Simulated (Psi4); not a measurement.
**SO2 (SMILES O=S=O) at BHLYP/def2-TZVPP**

What is the energy change on altering one bond length of SO2 at BHLYP/def2-TZVPP? 

Program for the calculation: Psi4 1.11.

6 further runs of the same task are left out: 6 that didn't finish.

**Experimental background.**

NIST CCCBDB quotes, for the gas: dipole moment 1.63 D.

The runs below are set against these values where they give the same quantity.

**1. The system as given**

SO2: 3 atoms, total charge 0, spin state singlet. As SMILES, `O=S=O`. The coordinates come from a PBE0-D4/def2-TZVP relaxation.

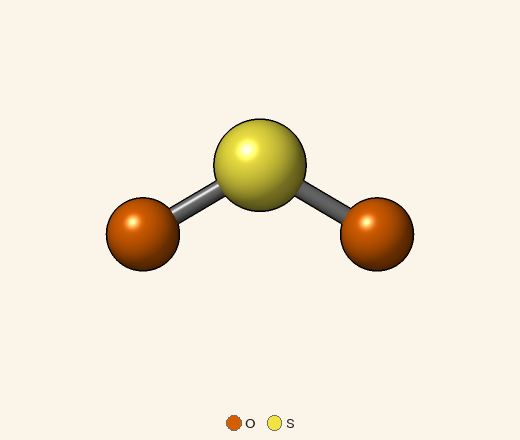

Viewed from a chosen angle; oxygen orange, sulfur yellow.

**2. Energy and forces at BHLYP/def2-TZVPP**

job.json

```json
{
 "schema_name": "qcschema_input",
 "schema_version": 1,
 "molecule": {
  "schema_name": "qcschema_molecule",
  "schema_version": 2,
  "symbols": ["O", "S", "O"],
  "geometry": [-1.84138693, 1.2205741, -0.86834805, 0.50931899, 0.67535032, 0.35298194, 1.33206795, -1.89592443, 0.51536611],
  "molecular_charge": 0,
  "molecular_multiplicity": 1,
  "fix_symmetry": "c1",
  "fix_com": true,
  "fix_orientation": true
 },
 "driver": "gradient",
 "model": {
  "method": "bhhlyp",
  "basis": "def2-TZVPP"
 },
 "keywords": {
  "reference": "rks",
  "puream": true,
  "e_convergence": 1e-09,
  "d_convergence": 1e-08,
  "scf_type": "pk",
  "dft_radial_points": 99,
  "dft_spherical_points": 590,
  "scf_properties": ["MAYER_INDICES", "WIBERG_LOWDIN_INDICES", "DIPOLE"]
 }
}
```

Launch:

```console
$ psi4 --qcschema job.json -n 1 --memory 2200MB
```

stdout, shortened:

```text
[...]
  Running in c1 symmetry.
[...]
  Nuclear repulsion =  108.393821819493866
[...]
  Multiplicity = 1
[...]
  Nalpha       = 16
  Nbeta        = 16
[...]
    Number of basis functions: 104
[...]
   @RKS iter   1:  -548.43314184661460    4.13193e-02   7.07985e-03 ADIIS/DIIS
[...]
   @RKS iter  11:  -548.62055823652270   -2.33058e-11   3.28775e-09 DIIS
[...]
    Orbital Energies [Eh]
    ---------------------
    Doubly Occupied:
       1A    -90.241908     2A    -19.742163     3A    -19.742136
       4A     -8.502840     5A     -6.360840     6A     -6.358991
       7A     -6.355756     8A     -1.294530     9A     -1.196763
      10A     -0.734226    11A     -0.582807    12A     -0.580066
      13A     -0.571385    14A     -0.443773    15A     -0.441755
      16A     -0.407337
[...]
  @RKS Final Energy:  -548.62055823652270
   => Energetics <=
    Nuclear Repulsion Energy =            108.3938218194938656
    One-Electron Energy =                -971.0843040009426659
    Two-Electron Energy =                 336.1537475784445519
    DFT Exchange-Correlation Energy =     -22.0838236335183105
    Empirical Dispersion Energy =           0.0000000000000000
    VV10 Nonlocal Energy =                  0.0000000000000000
    Total Energy =                       -548.6205582365226974
[...]
 Multipole Moments:
 ------------------------------------------------------------------------------------
     Multipole            Electronic (a.u.)      Nuclear  (a.u.)        Total (a.u.)
 ------------------------------------------------------------------------------------
 L = 1.  Multiply by 2.5417464519 to convert [e a0] to [Debye]
 Dipole X            :         -3.6581027            4.0745520            0.4164493
 Dipole Y            :         -4.8505951            5.4028025            0.5522073
 Dipole Z            :         -2.5352365            2.8238555            0.2886190
 Magnitude           :                                                    0.7494424
[...]
  -Total Gradient:
     Atom            X                  Y                   Z
    ------   -----------------  -----------------  -----------------
       1       -0.021351241400     0.005907784737    -0.010986814479
       2        0.013057469978     0.017314726868     0.009049514433
       3        0.008301141716    -0.023212738679     0.001942408010
[...]
```

The result, in JSON:

```text
{
 "driver": "gradient",
 "model": {
  "method": "bhhlyp",
  "basis": "def2-TZVPP"
 },
 "success": true,
 "return_result": [-0.021351241400182158, 0.005907784737479438, -0.010986814478789811, 0.013057469978263903, 0.017314726868426472, 0.009049514433049369, 0.008301141716075003, -0.023212738679203426, 0.0019424080098471262],
 "properties": {
  "calcinfo_nbasis": 104,
  "calcinfo_nmo": 104,
  "calcinfo_nalpha": 16,
  "calcinfo_nbeta": 16,
  "calcinfo_natom": 3,
  "nuclear_repulsion_energy": 108.39382181949387,
  "return_energy": -548.6205582365227,
  "return_gradient": [-0.021351241400182158, 0.005907784737479438, -0.010986814478789811, 0.013057469978263903, 0.017314726868426472, 0.009049514433049369, 0.008301141716075003, -0.023212738679203426, 0.0019424080098471262],
  "scf_one_electron_energy": -971.0843040009427,
  "scf_two_electron_energy": 336.15374757844455,
  "scf_xc_energy": -22.08382363351831,
  "scf_dipole_moment": [0.4164493221351737, 0.5522073400034317, 0.28861901556276726],
  "scf_total_energy": -548.6205582365227,
  "scf_total_gradient": [-0.021351241400182158, 0.005907784737479438, -0.010986814478789811, 0.013057469978263903, 0.017314726868426472, 0.009049514433049369, 0.008301141716075003, -0.023212738679203426, 0.0019424080098471262],
  "scf_iterations": 11
 }
}
```

Wall time 22 s (1 thread of Intel Xeon Platinum 8259CL at 2.50GHz (Skylake/Cascade Lake), shared host); peak memory 0.85 GiB.

**3. The distorted shape**

o2s.in

```
memory 2200 mb

molecule mol {
  0 1
  O     -2.467113     0.992116    -1.235052
  S      0.269520     0.357380     0.186790
  O      0.704900    -1.003280     0.272720
  symmetry c1
  no_reorient
  no_com
}

set basis def2-TZVPP
set puream true
set e_convergence 1e-09
set d_convergence 1e-08
set scf_type pk
set dft_radial_points 99
set dft_spherical_points 590

gradient("bhhlyp")
print_variables()
```

Launch:

```console
$ psi4 -n 1 o2s.in o2s.out
```

o2s.out, shortened:

```text
[...]
  Running in c1 symmetry.
[...]
  Nuclear repulsion =   77.224083547218271
[...]
  Multiplicity = 1
[...]
  Nalpha       = 16
  Nbeta        = 16
[...]
    Number of basis functions: 104
[...]
   @RKS iter   1:  -547.06528504299831    4.74896e-01   1.15616e-02 DIIS/ADIIS
[...]
   @RKS iter  28:  -548.29898353057717   -4.09273e-12   3.33140e-09 DIIS
[...]
    Orbital Energies [Eh]
    ---------------------
    Doubly Occupied:
       1A    -90.173477     2A    -19.810561     3A    -19.767805
       4A     -8.447847     5A     -6.306884     6A     -6.303529
       7A     -6.296034     8A     -1.256416     9A     -1.063050
      10A     -0.760292    11A     -0.542118    12A     -0.540020
      13A     -0.521227    14A     -0.445171    15A     -0.444977
      16A     -0.288278
[...]
  @RKS Final Energy:  -548.29898353057717
   => Energetics <=
    Nuclear Repulsion Energy =             77.2240835472182710
    One-Electron Energy =                -909.3717808245662582
    Two-Electron Energy =                 305.7975402177839328
    DFT Exchange-Correlation Energy =     -21.9488264710130458
    Empirical Dispersion Energy =           0.0000000000000000
    VV10 Nonlocal Energy =                  0.0000000000000000
    Total Energy =                       -548.2989835305770612
[...]
 Multipole Moments:
 ------------------------------------------------------------------------------------
     Multipole            Electronic (a.u.)      Nuclear  (a.u.)        Total (a.u.)
 ------------------------------------------------------------------------------------
 L = 1.  Multiply by 2.5417464519 to convert [e a0] to [Debye]
 Dipole X            :         18.8149847          -18.4916958            0.3232889
 Dipole Y            :        -10.1943924           10.6368299            0.4424375
 Dipole Z            :          9.1262254           -8.9006403            0.2255851
 Magnitude           :                                                    0.5925836
[...]
  -Total Gradient:
     Atom            X                  Y                   Z
    ------   -----------------  -----------------  -----------------
       1       -0.008186026215     0.001809509967    -0.004262939988
       2        0.017486686229    -0.030335604372     0.006158742415
       3       -0.009289820276     0.028522709507    -0.001890267337
[...]
```

Wall time 25 s (1 thread of Intel Xeon Platinum 8259CL at 2.50GHz (Skylake/Cascade Lake), shared host); peak memory 0.78 GiB.

**4. Summary of results**

Level: BHLYP/def2-TZVPP.

```
                                                         quantity          value
                                        first shape: total energy  -548.62056 Eh
                                       first shape: dipole moment         1.90 D
                                         first shape: HOMO energy      -11.08 eV
                                         first shape: LUMO energy       -2.33 eV
                                       first shape: HOMO–LUMO gap        8.75 eV
                            first shape: largest force on an atom     1.272 eV/Å
                                    distorted shape: total energy  -548.29898 Eh
                                   distorted shape: dipole moment         1.51 D
                                     distorted shape: HOMO energy       -7.84 eV
                                     distorted shape: LUMO energy       -5.10 eV
                                   distorted shape: HOMO–LUMO gap        2.75 eV
                        distorted shape: largest force on an atom     1.828 eV/Å
energy change with the O1–S2 bond stretched from 1.431 to 3.149 Å       8.750 eV
```

In words: One bond (distorted shape) is far stretched, which a spin-restricted single reference describes badly; a broken-symmetry solution may lie lower. With the O1–S2 bond stretched from 1.431 to 3.149 Å the energy rises by 8.75 eV (844 kJ/mol). The first shape isn't relaxed at this level, so the change isn't measured from a minimum. A restricted reference can't describe the breaking bond well at this length. The largest force (first shape) is 1.27 eV/Å: the shape isn't a stationary point for this species at this level. Experiment gives 1.63 D for the dipole moment (NIST CCCBDB), so the computed value is 0.27 D (17 %) too high.
